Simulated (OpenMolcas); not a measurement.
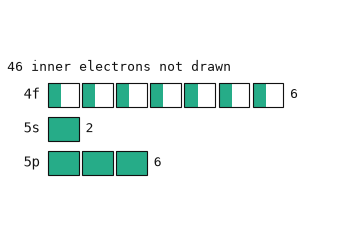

The outer shells of the leading configuration of the lowest level: a box for each of the 2l + 1 orbitals, shaded by the share of the shell that is filled, with the electron count at the right.

## Sm²⁺: multiconfigurational calculation (part 1 of 2)

Sm²⁺, among 6 point charges of −0.75 e at 2.48 Å, trigonal antiprism (D3d), axial distortion 0.88, whose field is part of the energies. Computed at this level: state-averaged CASSCF, active space 6 electrons in the shell 4f, basis ANO-RCC-VTZP, DKH2 scalar Hamiltonian, spin-orbit coupling by RASSI with atomic mean-field integrals (OpenMolcas).

### The input
```
&GATEWAY
Coord
1

Sm 0.0 0.0 0.0
Basis=ANO-RCC-VTZP
Group=XYZ
NoMove
AngMom=0.0 0.0 0.0
AMFI
XField
3 Angstrom 0
0.000000 1.847838 1.654054 -0.750000
1.600275 -0.923919 1.654054 -0.750000
1.600275 0.923919 -1.654054 -0.750000
&SEWARD
&RASSCF
FileOrb=start.orb
Symmetry=1
Spin=7
nActEl=6 0 0
Inactive=15 12
Ras2=0 7
CIRoot=7 7 1
SDav=7
CIMx=300
Iter=120 100
PrWF=0.3
OrbListing=Nothing
MaxOrb=0
>>> COPY $Project.JobIph JOB001
&RASSCF
FileOrb=start.orb
Symmetry=1
Spin=5
nActEl=6 0 0
Inactive=15 12
Ras2=0 7
CIRoot=140 140 1
SDav=140
CIMx=300
Iter=120 100
PrWF=0.3
OrbListing=Nothing
MaxOrb=0
CIOnly
>>> COPY $Project.JobIph JOB002
&RASSCF
FileOrb=start.orb
Symmetry=1
Spin=3
nActEl=6 0 0
Inactive=15 12
Ras2=0 7
CIRoot=162 162 1
SDav=588
CIMx=300
Iter=120 100
PrWF=0.3
OrbListing=Nothing
MaxOrb=0
CIOnly
>>> COPY $Project.JobIph JOB003
&RASSCF
FileOrb=start.orb
Symmetry=1
Spin=1
nActEl=6 0 0
Inactive=15 12
Ras2=0 7
CIRoot=162 162 1
SDav=490
CIMx=300
Iter=120 100
PrWF=0.3
OrbListing=Nothing
MaxOrb=0
CIOnly
>>> COPY $Project.JobIph JOB004
&RASSI
NrOfJobIphs=3 7 86 77
1 2 3 4 5 6 7
1 2 3 4 5 6 7 8 9 10 11 12 13 14 15 16 17 18 19 20 21 22 23 24 25 26 27
28 29 30 31 32 33 34 35 36 37 38 39 40 41 42 43 44 45 46 47 48 49 50 51
52 53 54 55 56 57 58 59 60 61 62 63 64 65 66 67 68 69 70 71 72 73 74 75
76 77 78 79 80 81 82 83 84 85 86
1 2 3 4 5 6 7 8 9 10 11 12 13 14 15 16 17 18 19 20 21 22 23 24 25 26 27
28 29 30 31 32 33 34 35 36 37 38 39 40 41 42 43 44 45 46 47 48 49 50 51
52 53 54 55 56 57 58 59 60 61 62 63 64 65 66 67 68 69 70 71 72 73 74 75
76 77
IphNames
JOB001
JOB002
JOB003
EJob
SpinOrbit
DIPRint=1.0
SOCoupling=1000.0
Subsets=2
Property=9
'ANGMOM' 1 'ANGMOM' 2 'ANGMOM' 3 'MLTPL  1' 1 'MLTPL  1' 2 'MLTPL  1' 3
'AMFI' 1 'AMFI' 2 'AMFI' 3
SOProperty=3
'ANGMOM' 1 'ANGMOM' 2 'ANGMOM' 3
```

The file start.orb holds starting orbitals from an earlier step. A driver script formed the levels outside the program, from RASSI's spin-orbit matrix and the active-space energies, averaged over the components of each term or state.

Command:
```bash
OMP_NUM_THREADS=1 MOLCAS_MEM=2252 MOLCAS_PROJECT=a pymolcas a.inp > a.log  # once for each step of the input, in one work folder
```

### Output (extracts)
```
--- SEWARD ---
Basis set label: SM.ANO-RCC...8S7P5D3F2G1H.

      Electronic valence basis set:
      ------------------
      Associated Effective Charge  62.000000 au
      Associated Actual Charge     62.000000 au
      Nuclear Model: Point charge

      Shell  nPrim  nBasis  Cartesian Spherical Contaminant
         s      25       8        X
         p      22       7        X
         d      15       5                 X
         f      11       3                 X
         g       4       2                 X
         h       2       1                 X
                  Relativistic Douglas-Kroll-Hess integrals:
                    - DKH order of Hamiltonian: 2
                    - DKH order of Properties : 0
                  Atomic mean-field integrals
--- RASSCF ---
Wave function specifications:
      -----------------------------

      Number of closed shell electrons          54
      Number of electrons in active shells       6
      Max number of holes in RAS1 space          0
      Max nr of electrons in RAS3 space          0
      Number of inactive orbitals               27
      Number of active orbitals                  7
      Number of secondary orbitals              70
      Spin quantum number                      3.0
      State symmetry                             1
Orbital specifications:
      -----------------------

      Symmetry species                           1   2
                                                ag  au
      Frozen orbitals                            0   0
      Inactive orbitals                         15  12
      Active orbitals                            0   7
      RAS1 orbitals                              0   0
      RAS2 orbitals                              0   7
      RAS3 orbitals                              0   0
      Secondary orbitals                        36  34
      Deleted orbitals                           0   0
      Number of basis functions                 51  53
      Number of CSFs                             7
      Number of root(s) required                 7
      Iter CI   SX   CI       RASSCF       Energy    max ROT     max BLB   max BLB  Level Ln srch  Step   QN
          iter iter root      energy       change     param      element    value   shift minimum  type update
 Nr of preliminary CI iterations:   1
      Total energies have been shifted. Add               -10000.00 au
        1   1   15    0  -419.79311017    0.00E+00  -3.19E-02   15  18 1 -6.81E-02*  0.55   0.00    SX    NO
        2   1   14    0  -419.79842269   -5.31E-03* -1.73E-02   10  24 1 -4.04E-02*  0.44   0.00    SX    NO
        3   1   14    0  -419.80004133   -1.62E-03*  1.48E-02   13  27 1  3.05E-02*  0.52   0.00    SX    NO
        4   1   13    0  -419.80100615   -9.65E-04* -1.06E-02   10  24 1 -2.33E-02*  0.46   0.00    SX    NO
        5   1   13    0  -419.80147411   -4.68E-04*  4.53E-03   12  26 1  1.77E-02*  0.51   0.56    LS   YES
        6   1   10    0  -419.80216956   -6.95E-04*  4.24E-04   12  22 2  1.40E-03*  0.49   1.03    QN   YES
        7   1   10    0  -419.80217282   -3.26E-06*  2.01E-04   12  22 2  7.11E-04*  0.49   1.47    LS   YES
        8   1   10    0  -419.80217319   -3.76E-07*  1.23E-04   12  22 2  3.86E-04*  0.49   1.00    QN   YES
        9   1    8    0  -419.80217337   -1.74E-07*  2.48E-05   12  22 2  6.59E-05   0.49   1.15    QN   YES
       10   1    5    0  -419.80217337   -4.19E-09   3.09E-06   12  22 2  6.52E-06   0.49   1.08    QN   YES
      Convergence after 10 iterations
       11   1    5    0  -419.80217337   -1.46E-10   3.09E-06   11  21 2 -2.42E-06   0.49   1.08    QN   YES
      Natural orbitals and occupation numbers for root  1
      sym 2:   1.000000   1.000000   1.000000   0.000000   1.000000   1.000000   1.000000
      Natural orbitals and occupation numbers for root  2
      sym 2:   1.000000   1.000000  -0.000000   1.000000   1.000000   1.000000   1.000000
      Natural orbitals and occupation numbers for root  3
      sym 2:   1.000000   1.000000   1.000000   1.000000  -0.000000   1.000000   1.000000
::    RASSCF root number  1 Total energy: -10419.80350746
::    RASSCF root number  2 Total energy: -10419.80349159
::    RASSCF root number  3 Total energy: -10419.80349159
::    RASSCF root number  4 Total energy: -10419.80253041
::    RASSCF root number  5 Total energy: -10419.80253041
::    RASSCF root number  6 Total energy: -10419.79986992
::    RASSCF root number  7 Total energy: -10419.79979223
--- RASSCF ---
Wave function specifications:
      -----------------------------

      Number of closed shell electrons          54
      Number of electrons in active shells       6
      Max number of holes in RAS1 space          0
      Max nr of electrons in RAS3 space          0
      Number of inactive orbitals               27
      Number of active orbitals                  7
      Number of secondary orbitals              70
      Spin quantum number                      2.0
      State symmetry                             1
Orbital specifications:
      -----------------------

      Symmetry species                           1   2
                                                ag  au
      Frozen orbitals                            0   0
      Inactive orbitals                         15  12
      Active orbitals                            0   7
      RAS1 orbitals                              0   0
      RAS2 orbitals                              0   7
      RAS3 orbitals                              0   0
      Secondary orbitals                        36  34
      Deleted orbitals                           0   0
      Number of basis functions                 51  53
      Number of CSFs                           140
      Number of root(s) required               140
      Iter CI   SX   CI       RASSCF       Energy    max ROT     max BLB   max BLB  Level Ln srch  Step   QN
          iter iter root      energy       change     param      element    value   shift minimum  type update
 Nr of preliminary CI iterations:   1
        1   1    0    0-10419.60235888    0.00E+00   0.00E+00   19  35 2 -1.83E-02*  0.00   0.00    SX    NO
      Natural orbitals and occupation numbers for root  1
      sym 2:   0.954457   0.808275   0.832867   0.807708   0.832867   0.808275   0.955549
      Natural orbitals and occupation numbers for root  2
      sym 2:   0.771871   0.925352   0.912800   0.816813   0.783704   0.876051   0.913409
      Natural orbitals and occupation numbers for root  3
      sym 2:   0.817520   0.938100   0.775297   0.801882   0.944100   0.868173   0.854928
::    RASSCF root number  1 Total energy: -10419.70423443
::    RASSCF root number  2 Total energy: -10419.70387262
::    RASSCF root number  3 Total energy: -10419.70387262
::    RASSCF root number  4 Total energy: -10419.70340151
::    RASSCF root number  5 Total energy: -10419.70340151
::    RASSCF root number  6 Total energy: -10419.69032694
::    RASSCF root number  7 Total energy: -10419.69032694
::    RASSCF root number  8 Total energy: -10419.68996660
::    RASSCF root number  9 Total energy: -10419.68992293
::    RASSCF root number 10 Total energy: -10419.68992293
::    RASSCF root number 11 Total energy: -10419.68968741
::    RASSCF root number 12 Total energy: -10419.68968741
::    RASSCF root number 13 Total energy: -10419.68961029
::    RASSCF root number 14 Total energy: -10419.68940906
::    RASSCF root number 15 Total energy: -10419.68940906
::    RASSCF root number 16 Total energy: -10419.68925645
::    RASSCF root number 17 Total energy: -10419.68851012
::    RASSCF root number 18 Total energy: -10419.68851012
::    RASSCF root number 19 Total energy: -10419.68850345
::    RASSCF root number 20 Total energy: -10419.68843931
::    RASSCF root number 21 Total energy: -10419.68843931
::    RASSCF root number 22 Total energy: -10419.68840436
::    RASSCF root number 23 Total energy: -10419.68478907
::    RASSCF root number 24 Total energy: -10419.68473471
::    RASSCF root number 25 Total energy: -10419.68473471
::    RASSCF root number 26 Total energy: -10419.68457636
::    RASSCF root number 27 Total energy: -10419.68457636
::    RASSCF root number 28 Total energy: -10419.68427134
::    RASSCF root number 29 Total energy: -10419.68407253
::    RASSCF root number 30 Total energy: -10419.68299193
--- RASSCF ---
Wave function specifications:
      -----------------------------

      Number of closed shell electrons          54
      Number of electrons in active shells       6
      Max number of holes in RAS1 space          0
      Max nr of electrons in RAS3 space          0
      Number of inactive orbitals               27
      Number of active orbitals                  7
      Number of secondary orbitals              70
      Spin quantum number                      1.0
      State symmetry                             1
Orbital specifications:
      -----------------------

      Symmetry species                           1   2
                                                ag  au
      Frozen orbitals                            0   0
      Inactive orbitals                         15  12
      Active orbitals                            0   7
      RAS1 orbitals                              0   0
      RAS2 orbitals                              0   7
      RAS3 orbitals                              0   0
      Secondary orbitals                        36  34
      Deleted orbitals                           0   0
      Number of basis functions                 51  53
      Number of CSFs                           588
      Number of root(s) required               162
      Iter CI   SX   CI       RASSCF       Energy    max ROT     max BLB   max BLB  Level Ln srch  Step   QN
          iter iter root      energy       change     param      element    value   shift minimum  type update
 Nr of preliminary CI iterations:   1
        1   1    0    0-10419.59615469    0.00E+00   0.00E+00   19  35 2 -2.09E-02*  0.00   0.00    SX    NO
      Natural orbitals and occupation numbers for root  1
      sym 2:   0.828426   0.833178   0.872926   0.857650   0.863394   0.867826   0.876601
      Natural orbitals and occupation numbers for root  2
      sym 2:   0.872633   0.868170   0.827895   0.857424   0.863227   0.833884   0.876768
      Natural orbitals and occupation numbers for root  3
      sym 2:   0.874342   0.831312   0.831312   0.837218   0.869167   0.869167   0.887482
::    RASSCF root number  1 Total energy: -10419.62051362
::    RASSCF root number  2 Total energy: -10419.62051362
::    RASSCF root number  3 Total energy: -10419.62049855
::    RASSCF root number  4 Total energy: -10419.61652420
::    RASSCF root number  5 Total energy: -10419.61652420
::    RASSCF root number  6 Total energy: -10419.61629743
::    RASSCF root number  7 Total energy: -10419.61629743
::    RASSCF root number  8 Total energy: -10419.61605959
::    RASSCF root number  9 Total energy: -10419.61605959
::    RASSCF root number 10 Total energy: -10419.61580676
::    RASSCF root number 11 Total energy: -10419.61580676
::    RASSCF root number 12 Total energy: -10419.61557296
::    RASSCF root number 13 Total energy: -10419.61557296
::    RASSCF root number 14 Total energy: -10419.61533756
::    RASSCF root number 15 Total energy: -10419.61533251
::    RASSCF root number 16 Total energy: -10419.61508515
::    RASSCF root number 17 Total energy: -10419.61508515
::    RASSCF root number 18 Total energy: -10419.61484281
::    RASSCF root number 19 Total energy: -10419.61484281
::    RASSCF root number 20 Total energy: -10419.61468960
::    RASSCF root number 21 Total energy: -10419.61451136
::    RASSCF root number 22 Total energy: -10419.61440843
::    RASSCF root number 23 Total energy: -10419.61440843
::    RASSCF root number 24 Total energy: -10419.61430838
::    RASSCF root number 25 Total energy: -10419.61430838
::    RASSCF root number 26 Total energy: -10419.61427320
::    RASSCF root number 27 Total energy: -10419.61201943
::    RASSCF root number 28 Total energy: -10419.61201811
::    RASSCF root number 29 Total energy: -10419.61173022
::    RASSCF root number 30 Total energy: -10419.61173022
--- RASSCF ---
Wave function specifications:
      -----------------------------

      Number of closed shell electrons          54
      Number of electrons in active shells       6
      Max number of holes in RAS1 space          0
      Max nr of electrons in RAS3 space          0
      Number of inactive orbitals               27
      Number of active orbitals                  7
      Number of secondary orbitals              70
      Spin quantum number                      0.0
      State symmetry                             1
Orbital specifications:
      -----------------------

      Symmetry species                           1   2
                                                ag  au
      Frozen orbitals                            0   0
      Inactive orbitals                         15  12
      Active orbitals                            0   7
      RAS1 orbitals                              0   0
      RAS2 orbitals                              0   7
      RAS3 orbitals                              0   0
      Secondary orbitals                        36  34
      Deleted orbitals                           0   0
      Number of basis functions                 51  53
      Number of CSFs                           490
      Number of root(s) required               162
      Iter CI   SX   CI       RASSCF       Energy    max ROT     max BLB   max BLB  Level Ln srch  Step   QN
          iter iter root      energy       change     param      element    value   shift minimum  type update
 Nr of preliminary CI iterations:   1
        1   1    0    0-10419.54908008    0.00E+00   0.00E+00   19  35 2 -2.47E-02*  0.00   0.00    SX    NO
      Natural orbitals and occupation numbers for root  1
      sym 2:   0.834623   0.871043   0.834623   0.853557   0.862316   0.871043   0.872793
      Natural orbitals and occupation numbers for root  2
      sym 2:   0.724374   0.724362   1.163739   0.227663   0.988978   1.163745   1.007139
      Natural orbitals and occupation numbers for root  3
      sym 2:   0.724449   0.724437   1.163693   0.227603   0.989334   1.163698   1.006786
::    RASSCF root number  1 Total energy: -10419.58282349
::    RASSCF root number  2 Total energy: -10419.57999081
::    RASSCF root number  3 Total energy: -10419.57999079
::    RASSCF root number  4 Total energy: -10419.57996636
::    RASSCF root number  5 Total energy: -10419.57996636
::    RASSCF root number  6 Total energy: -10419.57981502
::    RASSCF root number  7 Total energy: -10419.57981502
::    RASSCF root number  8 Total energy: -10419.57945916
::    RASSCF root number  9 Total energy: -10419.57945901
::    RASSCF root number 10 Total energy: -10419.57912139
::    RASSCF root number 11 Total energy: -10419.57912139
::    RASSCF root number 12 Total energy: -10419.57879252
::    RASSCF root number 13 Total energy: -10419.57879252
::    RASSCF root number 14 Total energy: -10419.57848480
::    RASSCF root number 15 Total energy: -10419.57848474
::    RASSCF root number 16 Total energy: -10419.57821026
::    RASSCF root number 17 Total energy: -10419.57821026
::    RASSCF root number 18 Total energy: -10419.57797554
::    RASSCF root number 19 Total energy: -10419.57797554
::    RASSCF root number 20 Total energy: -10419.57781130
::    RASSCF root number 21 Total energy: -10419.57774177
::    RASSCF root number 22 Total energy: -10419.57762334
::    RASSCF root number 23 Total energy: -10419.57762334
::    RASSCF root number 24 Total energy: -10419.57752956
::    RASSCF root number 25 Total energy: -10419.57752956
::    RASSCF root number 26 Total energy: -10419.57749697
::    RASSCF root number 27 Total energy: -10419.57437232
::    RASSCF root number 28 Total energy: -10419.57437232
::    RASSCF root number 29 Total energy: -10419.57396323
::    RASSCF root number 30 Total energy: -10419.57396197
```

(Continued in part 2.) Outcome of the run: converged.

Run time: the OpenMolcas run behind this took 71 s of wall time on one thread (processor not recorded).
